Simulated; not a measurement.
**YbB2 (P6/mmm): phonon inputs changed**

Wanted: the effect of changed and faulty phonon settings on YbB2 (P6/mmm).

Method: DFT PBEsol, scalar-relativistic, plane waves, PAW.

## Step 1: Set-up

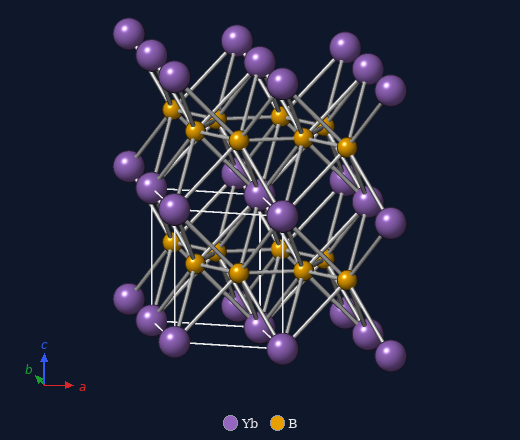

The cell as given, slightly off an axis (ytterbium purple, boron orange). 2×2×2 cells are drawn. Some periodic images of atoms are drawn too.

## Step 2: Linear response at the zone centre

The cell comes from relaxations at this level that are not shown. The zone centre comes first: it holds the modes that light can see, as far as symmetry allows. No field response is asked, since the mesh shows no gap.

input.yaml reads:

```yaml
crystal:
  lattice:
    - [3.1965527473, 0.0, 0.0]
    - [-1.5982763736, 2.7682958837, 0.0]
    - [0.0, 0.0, 3.7877156602]
  atoms:
    - { symbol: Yb, position: [0.0, 0.0, 0.0] }
    - { symbol: B, position: [0.3333333333, 0.6666666667, 0.5] }
    - { symbol: B, position: [0.6666666667, 0.3333333333, 0.5] }
kpoints:
  mp_grid: { grid: [15, 15, 12] }
hamiltonian:
  xc: pbesol
scf:
  occupations: { method: methfessel_paxton, width: 0.2 }
output:
  eigenvalues: true
phonons:
  method: dfpt
```

Launch:

```
$ dft run input.yaml --threads 8 --pin off --max-ram 14336MiB --backend cpu --events-out ev --progress --plain --runs-dir out
```

Numbers of over 12 decimals in the logs are rounded to 6 here.

The log of the run:

```text
zone centre: on kpoints.mp_grid the ground state, and the responses unless they are solved on pairs of k-points, stand on 448 of the mesh's 2700 k-points, reduced under 4 symmetry operations, with k and −k counted as one. Each operation leaves every solved displacement unchanged or reverses it
Engine: dft, x86_64-unknown-linux-gnu
Pseudopotentials: kind: paw
Pseudopotential: Yb, paw, valence charge 24, recommended cutoff 420 eV (normal), Yb.paw
Pseudopotential: B, paw, valence charge 3, recommended cutoff 420 eV (normal), B.paw
Functional definition: PBEsol
  exchange = pbesol_x
  correlation = pbesol_c
Crystal: 3 atoms, lattice volume = 33.518 Å³
Basis set: ecut = 420 eV, 661 PW (Γ), exchange–correlation on 48×48×54 points (8 copies of the dense FFT grid, shifted against one another)
Bands: 19, of which v1, the nominal top of the filled ones, is band 15 counted from 1 (14 counted from 0)
Symmetry: 24 space group operations
k-points: 448 of 2700 (irreducible under 4 space group operations, time reversal used)
Non-local potential: Yb, projectors of the file, l = 0: 3, l = 1: 2, l = 2: 2, l = 3: 3
Non-local potential: B, projectors of the file, l = 0: 2, l = 1: 2, l = 2: 1
PAW form: soft (Blöchl's): semilocal exchange-correlation on the pseudo side does not see the compensation charge
PAW frozen core: Yb, regenerated for the run's functional, and the local potential with it (the file was generated under x = pbe(κ = 0.804, μ = 0.219515), c = pbe(β = 0.066725))
PAW frozen core: B, regenerated for the run's functional, and the local potential with it (the file was generated under x = pbe(κ = 0.804, μ = 0.219515), c = pbe(β = 0.066725))
PAW one-centre angular grid: Yb, 590 points (default); XC on 64 Gauss nodes
PAW one-centre angular grid: B, 110 points (default); XC on 64 Gauss nodes
Initial density: superposition of atomic densities (chi_scale 0.1, normalization cell)
Initial wavefunctions: pseudopotential atomic-orbital guess
Functional: x = pbesol(κ = 0.804, μ = 0.123457), c = pbesol(β = 0.046)
SCF iter   1: F=—  HF=-13988.245860 eV  |F-HF|=—  |Δ(HF+E_count)|=         —  Δρ=4.15e-1  dr2=5.64e1  ethr=3.10e-3  ⟨swp⟩=5.0  Hψ=41391  notcnv=0
preconditioner: auto → none  [metal: Δε(μ)=0.001 eV  Ē_g=10.209 eV  σ=0.200 eV  W_gap=0.00  n_scr=8 (ndim 8)  ℏωp=33.9 eV  f_vac=0.000  D(μ)=21.47/eV (n_scr^D=732)  sad-step TF]
SCF iter   2: F=—  HF=-13985.928448 eV  |F-HF|=—  |Δ(HF+E_count)|=    2.32e0  S|Δr|=    0.00e0  Δρ=2.97e-1  dr2=3.00e1  ethr=3.10e-3  ⟨swp⟩=3.2  Hψ=18435  notcnv=0
SCF iter   3: F=—  HF=-13984.568597 eV  |F-HF|=—  |Δ(HF+E_count)|=    1.36e0  S|Δr|=    0.00e0  Δρ=2.14e-1  dr2=1.30e1  ethr=3.10e-3  ⟨swp⟩=3.2  Hψ=21306  notcnv=0
SCF iter   4: F=—  HF=-13983.284198 eV  |F-HF|=—  |Δ(HF+E_count)|=    1.28e0  S|Δr|=    0.00e0  Δρ=4.01e-2  dr2=3.98e-1  ethr=3.10e-3  ⟨swp⟩=3.1  Hψ=20931  notcnv=0
SCF iter   5: F=—  HF=-13983.240884 eV  |F-HF|=—  |Δ(HF+E_count)|=   4.33e-2  S|Δr|=    0.00e0  Δρ=2.50e-2  dr2=1.58e-1  ethr=1.33e-3  ⟨swp⟩=2.9  Hψ=18269  notcnv=0
SCF iter   6: F=—  HF=-13983.224872 eV  |F-HF|=—  |Δ(HF+E_count)|=   1.60e-2  S|Δr|=    0.00e0  Δρ=3.02e-3  dr2=1.40e-3  ethr=5.26e-4  ⟨swp⟩=1.1  Hψ=8545  notcnv=0
SCF iter   7: F=—  HF=-13983.224310 eV  |F-HF|=—  |Δ(HF+E_count)|=   5.62e-4  S|Δr|=    0.00e0  Δρ=2.18e-3  dr2=4.77e-4  ethr=4.67e-6  ⟨swp⟩=2.0  Hψ=15165  notcnv=0
SCF iter   8: F=—  HF=-13983.223984 eV  |F-HF|=—  |Δ(HF+E_count)|=   3.26e-4  S|Δr|=    0.00e0  Δρ=1.33e-3  dr2=1.86e-4  ethr=1.59e-6  ⟨swp⟩=1.1  Hψ=8639  notcnv=0
SCF iter   9: F=—  HF=-13983.223785 eV  |F-HF|=—  |Δ(HF+E_count)|=   1.98e-4  S|Δr|=    0.00e0  Δρ=1.07e-3  dr2=3.05e-4  ethr=6.19e-7  ⟨swp⟩=2.5  Hψ=14636  notcnv=0
SCF iter  10: F=—  HF=-13983.223729 eV  |F-HF|=—  |Δ(HF+E_count)|=   5.60e-5  S|Δr|=    0.00e0  Δρ=2.27e-4  dr2=1.07e-5  ethr=6.19e-7  ⟨swp⟩=1.1  Hψ=8559  notcnv=0
SCF iter  11: F=—  HF=-13983.223725 eV  |F-HF|=—  |Δ(HF+E_count)|=   4.14e-6  S|Δr|=    0.00e0  Δρ=8.23e-5  dr2=1.86e-6  ethr=3.56e-8  ⟨swp⟩=2.0  Hψ=14104  notcnv=0
SCF iter  12: F=—  HF=-13983.223725 eV  |F-HF|=—  |Δ(HF+E_count)|=   2.74e-7  S|Δr|=    0.00e0  Δρ=2.23e-5  dr2=1.45e-7  ethr=6.20e-9  ⟨swp⟩=1.8  Hψ=9255  notcnv=0
SCF iter  13: F=—  HF=-13983.223725 eV  |F-HF|=—  |Δ(HF+E_count)|=   1.94e-8  S|Δr|=    0.00e0  Δρ=1.04e-6  dr2=3.12e-10  ethr=4.82e-10  ⟨swp⟩=2.0  Hψ=12005  notcnv=0
SCF iter  14: F=—  HF=-13983.223725 eV  |F-HF|=—  |Δ(HF+E_count)|=  2.91e-10  S|Δr|=    0.00e0  Δρ=3.37e-7  dr2=2.37e-11  ethr=1.04e-12  ⟨swp⟩=2.7  Hψ=17007  notcnv=0
SCF iter  15: F=-13983.223725 eV  HF=-13983.223725 eV  |F-HF|=9.09e-12  |Δ(HF+E_count)|=  5.46e-12  S|Δr|=    0.00e0  Δρ=1.07e-7  dr2=2.90e-12  ethr=1.00e-12  ⟨swp⟩=7.0  Hψ=46902  notcnv=0
SCF 1 converged in 15 iterations: F = -13983.223725 eV  dr2 = 2.90e-12
  greatest PAW one-centre occupation: 0.997 electrons in one spin orbital (limit 2), on the Yb atom at site 0 (counted from 0), in its partial waves of l = 0
DFPT response loops at Γ: preconditioner auto → Kerker (q_TF=auto, 2.678 Å⁻¹) (partly filled bands, converged f_vac=0.000); β = 1.00, the filter's whole step (`scf.mixing.beta` (0.50) is not read by the response loops under this deck's `scf.mixing.preconditioner`; to damp them name `kerker` or `kerker_dos`, under which they read `scf.mixing.beta`, and type it under 1.00, their step now; both keys bind the ground state too); Broyden in place of MSR1
SCF converged after 15 iterations
Stability not checked: this state was not tested for a lower state beside it, because cold or Methfessel-Paxton smearing, or corrected tetrahedra, fill the levels in a way that the test cannot read (fill_not_monotonic; see scf.lower_state_search)
Free energy (F): -13983.223725 eV
Harris-Foulkes:  -13983.223725 eV  (|F-HF|=9.09e-12)
Internal energy: -13983.283774 eV  (E = F + TS)
E sigma→0 (E₀):  -13983.238737 eV
Entropy (-TS):   0.060049 eV (20.016 meV/atom)
Fermi energy:    15.195960 eV
--- Per-component energies (eV) ---
  E_band       = 176.027787
  E_kinetic    = 468.094122
  E_local      = -5631.575455  (includes V_loc(G=0)·N_el)
  E_nonlocal   = 548.490926
  E_hartree    = 2474.214242
  E_xc         = -233.773508
  E_vxc        = -289.213219  (∫ρ·V_xc dr)
  E_paw        = -7372.812298  (= ΣΔE_a)
  E_vpaw       = 131.802787  (= ΣTr[D̂ρ^β])
  E_aug_tail   = -0.000004  (compensation charges beyond the density's cutoff)
  E_ewald      = -4237.080415
  E_core_change = 1.158616  (= ΣΔE_core)
  E_smearing   = 0.060049  (= −TS)
  E_closure    = -0.000000  (closes the sum)
  Σ components = -13983.223725   (vs F -13983.223725, Δ=0.00e0)
--- Band table (eV; the first three rows and the last of 448) ---
  k-point 0: bands = [... 11 lower, 14.8138, 14.8716, 14.8716, 14.9075, 15.3421, 21.8262, 21.8262, 21.9991]
  k-point 1: bands = [... 11 lower, 14.8764, 14.9075, 14.9993, 14.9993, 15.7566, 21.3556, 21.3556, 21.6519]
  k-point 2: bands = [... 11 lower, 14.8900, 14.9075, 15.2516, 15.2516, 16.5812, 20.4782, 20.4782, 21.1924]
  k-point 447: bands = [... 11 lower, 14.8572, 14.8811, 14.9150, 14.9740, 15.2659, 21.7367, 22.6574, 23.2337]
--- Phonons (Γ-DFPT): 4 representative perturbations + reference, on 448 of 2700 k-points (Σ response iterations 12) ---
  k mesh reduced under 4 symmetry operations, with k and −k counted as one. Each operation leaves every solved displacement unchanged or reverses it
  ASR residual: 9.678e-5 → 0.000e0 eV/Å²; symmetrization residual: 4.528e-7 eV/Å²
  ASR residual per site (eV/Å²): 9.68e-5 1.92e-5 1.92e-5
  Γ frequencies (cm⁻¹): 0.00 0.00 0.00 283.32 283.32 352.78 580.96 584.92 584.92
  non-analytic LO–TO correction: not included (Born effective charges unavailable; polar crystals: no LO–TO splitting at Γ)
```

Wall time 15 s (8 threads of Intel Xeon Platinum 8488C (Sapphire Rapids), shared host); peak memory 1.3 GiB; 95 s of CPU time.

In the SCF lines HF is the Harris–Foulkes energy and dr2 the Hartree energy of the density residual, in eV; the loop may stop once dr2 is under the threshold and the program's other checks hold. Hψ counts applications of the Hamiltonian.

Numbers from this step:

* volume per atom: 11.17 Å³
* gap on the k-mesh: 0 eV
* sum-rule residual before enforcement: 9.68e-5 eV/Å²
* point group: 6/mmm
* highest optical mode at the zone centre (no LO-TO term): 584.9 cm⁻¹
* lowest optical zone-centre mode: 283.3 cm⁻¹

Patterns of degenerate modes are one choice out of their space. Modes at Γ, with each element's share of the kinetic energy:

```
mode  frequency (cm⁻¹)  symmetry  Yb %  B %
   1               0.0  acoustic    89   11
   2               0.0  acoustic    89   11
   3               0.0  acoustic    89   11
   4             283.3       E1u    11   89
   5             283.3       E1u    11   89
   6             352.8       A2u    11   89
   7             581.0       B1g     0  100
   8             584.9       E2g     0  100
   9             584.9       E2g     0  100
```

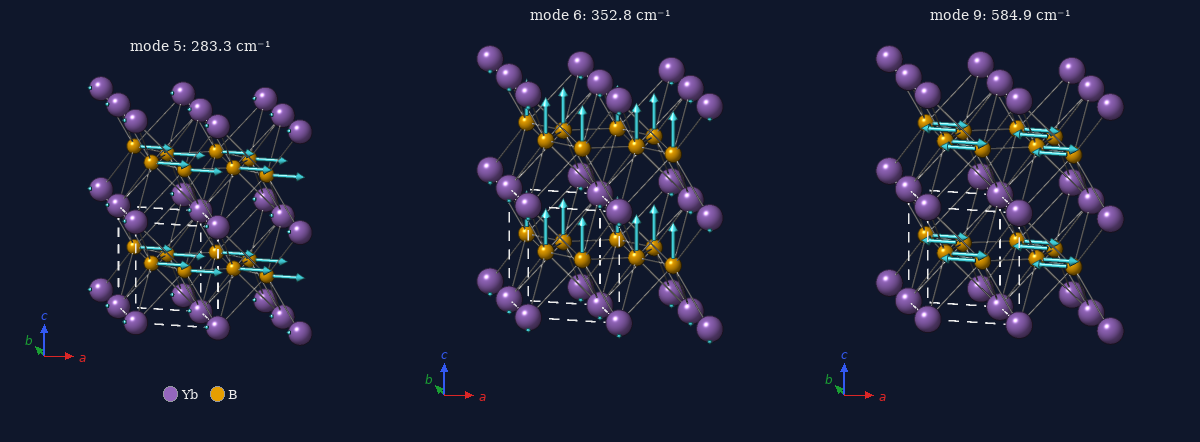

Displacement patterns of modes 5, 6 and 9 at Γ; arrows are exaggerated. 2×2×2 cells are drawn. Some periodic images of atoms are drawn too.

Before it was imposed, the acoustic sum rule was missed by 9.7e-5 eV/Å². Small misses are needed for a sound result but don't prove that mesh and cutoff are converged. The lowest optical mode is real, 283 cm⁻¹.

## Step 3: Response at finite wavevector

Stability and thermal properties need the whole zone. Linear response on a 3×3×4 q mesh gives force constants as far as a supercell of that size would.

Changes to input.yaml since step 2:

```diff
@@ -19 +19,9 @@
   method: dfpt
+  qmesh: [3, 3, 4]
+  temperatures: { t_max: 1000, t_step: 50 }
+  qpath:
+    path:
+      - [[0.0, 0.0, 0.0], [0.5, 0.0, 0.0], [0.33333333, 0.33333333, 0.0], [0.0, 0.0, 0.0], [0.0, 0.0, 0.5], [0.5, 0.0, 0.5], [0.33333333, 0.33333333, 0.5], [0.0, 0.0, 0.5]]
+      - [[0.5, 0.0, 0.5], [0.5, 0.0, 0.0]]
+      - [[0.33333333, 0.33333333, 0.5], [0.33333333, 0.33333333, 0.0]]
+    npoints: 10
```

The log of the run:

```text
Warning: phonons: the dynamical matrix that this run interpolates holds no multipole term above the dipole-dipole one, and a site of this crystal is no centre of inversion, so its interpolated transverse optical and acoustic branches and sound speeds can stay off near Gamma, and the density of states and the thermodynamics with them. What a run solves at a wave vector of phonons.qpoints, Gamma apart, where the deck admits one, is free of this, and under fd what a larger phonons.supercell samples
[...]
Crystal: 3 atoms, lattice volume = 33.518 Å³
Basis set: ecut = 420 eV, 661 PW (Γ), exchange–correlation on 48×48×54 points (8 copies of the dense FFT grid, shifted against one another)
Bands: 19, of which v1, the nominal top of the filled ones, is band 15 counted from 1 (14 counted from 0)
Symmetry: 24 space group operations
k-points: 189 of 2700
[...]
SCF iter   1: F=—  HF=-13988.245505 eV  |F-HF|=—  |Δ(HF+E_count)|=         —  Δρ=4.15e-1  dr2=5.64e1  ethr=3.10e-3  ⟨swp⟩=5.0  Hψ=17597  notcnv=0
[...]
SCF iter  15: F=-13983.223725 eV  HF=-13983.223725 eV  |F-HF|=0.00e0  |Δ(HF+E_count)|=  3.64e-12  S|Δr|=    0.00e0  Δρ=9.35e-8  dr2=2.24e-12  ethr=1.00e-12  ⟨swp⟩=5.9  Hψ=17955  notcnv=0
SCF 1 converged in 15 iterations: F = -13983.223725 eV  dr2 = 2.24e-12
[...]
iter 1 solved again at ethr=2.21e-8 eV; its pass at ethr=3.10e-3 eV (dr2=6.64e-6 eV) is discarded
SCF iter   1: F=—  HF=-13983.223725 eV  |F-HF|=—  |Δ(HF+E_count)|=         —  Δρ=4.69e-7  dr2=4.61e-11  ethr=2.21e-8  ⟨swp⟩=5.0  Hψ=32349  notcnv=0
eigensolver tolerance schedule: the retry pair's looser diagonalisation over-reported the residual by 144096.93 of it (diagonalisation noise at an unbounded share of the residual, at the tolerance the schedule requests for it); recorded, not acted on — ethr = c·dr2/N_el stays at c = 1.0e-1
[...]
SCF iter   2: F=—  HF=-13983.223725 eV  |F-HF|=—  |Δ(HF+E_count)|=   1.65e-7  S|Δr|=    0.00e0  Δρ=4.08e-7  dr2=3.49e-11  ethr=1.00e-12  ⟨swp⟩=4.0  Hψ=10600  notcnv=0
[...]
SCF iter   4: F=-13983.223725 eV  HF=-13983.223725 eV  |F-HF|=1.82e-12  |Δ(HF+E_count)|=  1.82e-12  S|Δr|=    0.00e0  Δρ=1.10e-7  dr2=2.48e-12  ethr=1.00e-12  ⟨swp⟩=2.9  Hψ=7575  notcnv=0
SCF 2 converged in 4 iterations: F = -13983.223725 eV  dr2 = 2.48e-12
phonons: the bands overlap, so this run is a metal and interpolates without the dipole-dipole term. If the crystal is really an insulator or semiconductor, its LO-TO splitting is missing
NSCF: frozen V_eff on 189 k-points
[...]
DFPT response loops at q = (0, 0, 0) (fractional): preconditioner auto → Kerker (q_TF=auto, 2.678 Å⁻¹) (partly filled bands, converged f_vac=0.000); β = 1.00, the filter's whole step (`scf.mixing.beta` (0.50) is not read by the response loops under this deck's `scf.mixing.preconditioner`; to damp them name `kerker` or `kerker_dos`, under which they read `scf.mixing.beta`, and type it under 1.00, their step now; both keys bind the ground state too); Broyden in place of MSR1
[...]
SCF converged after 15 iterations
[...]
Free energy (F): -13983.223725 eV
[...]
Internal energy: -13983.283774 eV  (E = F + TS)
E sigma→0 (E₀):  -13983.238737 eV
Entropy (-TS):   0.060049 eV (20.016 meV/atom)
Fermi energy:    15.195960 eV
[...]
--- Band table (eV; the first three rows and the last of 189) ---
  k-point 0: bands = [... 11 lower, 14.8138, 14.8716, 14.8716, 14.9075, 15.3421, 21.8262, 21.8262, 21.9991]
  k-point 1: bands = [... 11 lower, 14.8764, 14.9075, 14.9993, 14.9993, 15.7566, 21.3556, 21.3556, 21.6519]
  k-point 2: bands = [... 11 lower, 14.8900, 14.9075, 15.2516, 15.2516, 16.5812, 20.4782, 20.4782, 21.1924]
  k-point 188: bands = [... 11 lower, 14.8622, 14.8622, 14.8836, 14.8836, 14.9673, 21.8186, 24.0771, 24.4117]
--- Phonons (Γ-DFPT): 4 representative perturbations + reference (Σ response iterations 12) ---
  ASR residual: 8.145e-5 → 0.000e0 eV/Å²; symmetrization residual: 2.621e-7 eV/Å²
  ASR residual per site (eV/Å²): 8.14e-5 1.93e-5 1.93e-5
  Γ frequencies (cm⁻¹): 0.00 0.00 0.00 283.32 283.32 352.78 580.96 584.92 584.92
--- Phonons (arbitrary-q DFPT): 9 irreducible q on the 3×3×4 mesh ---
  q = [0.0000, 0.0000, 0.0000] (star 1, of the zone-centre solve; hermiticity 5.88e-8, symmetrization 5.81e-11): -0.00 0.00 0.00 283.32 283.32 352.78 580.96 584.92 584.92
  q = [0.0000, 0.0000, 0.2500] (star 2, 4 solved perturbations in 2184 linear systems a pass and spin channel, the states on 768 of 2700 k-point pairs; hermiticity 6.30e-8, symmetrization 2.44e-9): 78.46 78.46 107.37 285.71 285.71 377.70 558.38 565.63 565.63
[...]
q = [0.0000, 0.3333, 0.0000] (star 6, 6 solved perturbations on 840 of 2700 k-point pairs; hermiticity 5.46e-8, symmetrization 4.31e-10): 95.25 114.29 145.99 406.45 410.18 517.17 546.62 601.18 637.18
[...]
sum rule: each row above includes the acoustic sum rule's correction from the zone centre's row sums; it moved no ω² by more than (0.70 cm⁻¹)²
  mesh force constants: q→R imaginary residual 1.31e-16; ASR residual 8.145e-5 → 0.000e0 eV/Å²; symmetrization residual 1.066e-14 eV/Å²
  interpolated dispersion: 93 rows × 9 modes
  density of states and harmonic sums: on the 24×24×16 q-mesh, interpolated from the force constants of a 3×3×4 supercell (no non-analytic term)
  largest difference from the sums on the solved wave vectors: F 1.81e-2 eV, S 2.53e-5 and C_V 7.15e-6 eV/K
  zero-point energy: 0.214944 eV/cell   skipped modes (ω ≤ 0): 3   left out of the sums: 3.62e-5 of the cell's modes: C_V's classical limit lies that fraction below 3 k_B per atom; for a crystal, a wire or a layer, F and S can be off by more, and a phonons.interpolated_qmesh denser along its periods is the remedy for the sampling
```

The job ended after 3.3 min (8 threads; peak memory 2.8 GiB).

This step gave:

```yaml
sum_rule_residual_before_enforcement: 8.14e-5 eV/Å²
lowest_frequency_on_the_path: 0 cm⁻¹
highest_frequency_on_the_path_or_at_a_solved_wavevector: 659.1 cm⁻¹
mean_frequency: 385.3 cm⁻¹
debye_temperature_second_moment: 809 K
logarithmic_mean_frequency: 312.1 cm⁻¹
lowest_mode_on_the_q_mesh_acoustic_modes_at_gamma_apart: 78.46 cm⁻¹
zero_point_energy_per_atom: 71.65 meV
heat_capacity_at_300_k: 18.27 J/(mol atoms K)
vibrational_entropy_at_300_k: 18.77 J/(mol atoms K)
edges_of_the_widest_gap_between_branches_on_path_and_mesh: 162.7, 283.3 cm⁻¹
```

Frequencies (cm⁻¹) solved at each irreducible wavevector; negative means imaginary. Frequencies by wavevector, by row:

```csv
q in reciprocal lattice units,star,mode 1,mode 2,mode 3,mode 4,mode 5,mode 6,mode 7,mode 8,mode 9
0 0 0,1,0,0,0,283.3,283.3,352.8,581,584.9,584.9
0 0 0.25,2,78.5,78.5,107.4,285.7,285.7,377.7,558.4,565.6,565.6
0 0 -0.5,1,112.2,112.2,150.7,288,288,386.6,537.1,553.4,553.4
0 0.3333 0,6,95.2,114.3,146,406.4,410.2,517.2,546.6,601.2,637.2
0 0.3333 0.25,12,105,112.4,142.8,407,414.7,518.2,539.1,604.5,643.8
0 0.3333 -0.5,6,115,125.5,125.5,397.2,419.8,525.1,529,608.5,647.3
0.3333 0.3333 0,2,121,139.8,139.8,467.1,467.1,578.8,580.5,580.5,607.8
0.3333 0.3333 0.25,4,118.8,140.3,140.3,464.8,464.8,585.2,585.2,585.2,604.4
0.3333 0.3333 -0.5,2,115.2,139.6,139.6,463.9,463.9,590.5,590.5,593.3,600.8
```

Symmetry leaves 9 wavevectors to solve. The lowest mode among them, the acoustic zeros apart, lies at q = (0, 0, 0.25) and is real, 78.5 cm⁻¹.

## Step 4: Test: a larger cell

The change under test: a larger cell. A larger cell should soften most modes. Against the base run the input also has a 2×2×2 q mesh, a 16×16×12 k mesh and a cap on SCF iterations.

Changes to input.yaml since step 3:

```diff
@@ -2,5 +2,5 @@
   lattice:
-    - [3.1965527473, 0.0, 0.0]
-    - [-1.5982763736, 2.7682958837, 0.0]
-    - [0.0, 0.0, 3.7877156602]
+    - [3.3883459121, 0.0, 0.0]
+    - [-1.694172956, 2.9343936367, 0.0]
+    - [0.0, 0.0, 4.0149785998]
   atoms:
@@ -10,3 +10,3 @@
 kpoints:
-  mp_grid: { grid: [15, 15, 12] }
+  mp_grid: { grid: [16, 16, 12] }
 hamiltonian:
@@ -15,2 +15,3 @@
   occupations: { method: methfessel_paxton, width: 0.2 }
+  max_iter: 60
 output:
@@ -19,3 +20,3 @@
   method: dfpt
-  qmesh: [3, 3, 4]
+  qmesh: [2, 2, 2]
   temperatures: { t_max: 1000, t_step: 50 }
```

The log of the run:

```text
[...]
Crystal: 3 atoms, lattice volume = 39.920 Å³
Basis set: ecut = 420 eV, 793 PW (Γ), exchange–correlation on 48×48×54 points (8 copies of the dense FFT grid, shifted against one another)
Bands: 19, of which v1, the nominal top of the filled ones, is band 15 counted from 1 (14 counted from 0)
Symmetry: 24 space group operations
k-points: 210 of 3072
[...]
SCF iter   1: F=—  HF=-13985.843061 eV  |F-HF|=—  |Δ(HF+E_count)|=         —  Δρ=3.07e-1  dr2=3.88e1  ethr=3.10e-3  ⟨swp⟩=4.9  Hψ=18186  notcnv=0
[...]
SCF iter  17: F=-13982.774368 eV  HF=-13982.774368 eV  |F-HF|=3.64e-12  |Δ(HF+E_count)|=  3.64e-12  S|Δr|=    0.00e0  Δρ=3.05e-8  dr2=2.36e-13  ethr=1.00e-12  ⟨swp⟩=6.1  Hψ=19643  notcnv=0
SCF 1 converged in 17 iterations: F = -13982.774368 eV  dr2 = 2.36e-13
[...]
SCF iter   7: F=-13982.774368 eV  HF=-13982.774368 eV  |F-HF|=7.28e-12  |Δ(HF+E_count)|=    0.00e0  S|Δr|=    0.00e0  Δρ=7.71e-8  dr2=1.37e-12  ethr=1.00e-12  ⟨swp⟩=2.0  Hψ=7701  notcnv=0
SCF 2 converged in 7 iterations: F = -13982.774368 eV  dr2 = 1.37e-12
[...]
SCF converged after 17 iterations
[...]
Free energy (F): -13982.774368 eV
[...]
Internal energy: -13982.860483 eV  (E = F + TS)
E sigma→0 (E₀):  -13982.795897 eV
Entropy (-TS):   0.086115 eV (28.705 meV/atom)
Fermi energy:    12.459280 eV
Step filling:    the computed levels leave a gap of 0.0017 eV = 0.0 smearing widths at the electron count; against every level under it full and every level over it empty, smearing changes F+E_penalty+E_count by +32.312 meV and its σ→0 estimate by +10.783 meV
[...]
--- Band table (eV; the first three rows and the last of 210) ---
  k-point 0: bands = [... 11 lower, 12.1983, 12.2096, 12.2096, 12.2868, 12.5048, 17.6679, 18.4095, 18.4095]
  k-point 1: bands = [... 11 lower, 12.2131, 12.2868, 12.3413, 12.3413, 12.9489, 17.6943, 17.9914, 17.9914]
  k-point 2: bands = [... 11 lower, 12.2230, 12.2868, 12.5449, 12.5449, 13.7752, 17.2704, 17.2704, 17.7731]
  k-point 209: bands = [... 11 lower, 12.2104, 12.2112, 12.2156, 12.2419, 12.2744, 18.0665, 20.0388, 20.1949]
[...]
ASR residual: 2.542e-5 → 0.000e0 eV/Å²; symmetrization residual: 6.445e-7 eV/Å²
  ASR residual per site (eV/Å²): 2.54e-5 1.49e-7 1.49e-7
  Γ frequencies (cm⁻¹): 0.00 0.00 0.00 224.59 224.59 240.31 377.83 377.83 513.28
--- Phonons (arbitrary-q DFPT): 4 irreducible q on the 2×2×2 mesh ---
[...]
interpolated dispersion: 93 rows × 9 modes
[...]
```

It took 64 s on 8 threads; peak memory 1.4 GiB; 7.6 min of CPU time.

The run finished. A setting was moved off its sound value on purpose, so it serves as a test and not as the result.

The fault put into the input: a cell 6 % too long on each side.

(Continued in part 2 of 2.)

[Logs are printed without paths, hosts, clocks, repeated set-up lines and the standing remarks that a program may print on its own settings, such as how far it seeks lower states.]

[Hosts, paths, dates, database ids (printed as entryN), source tags and the programs' standing remarks are cut or masked in the printed files.]
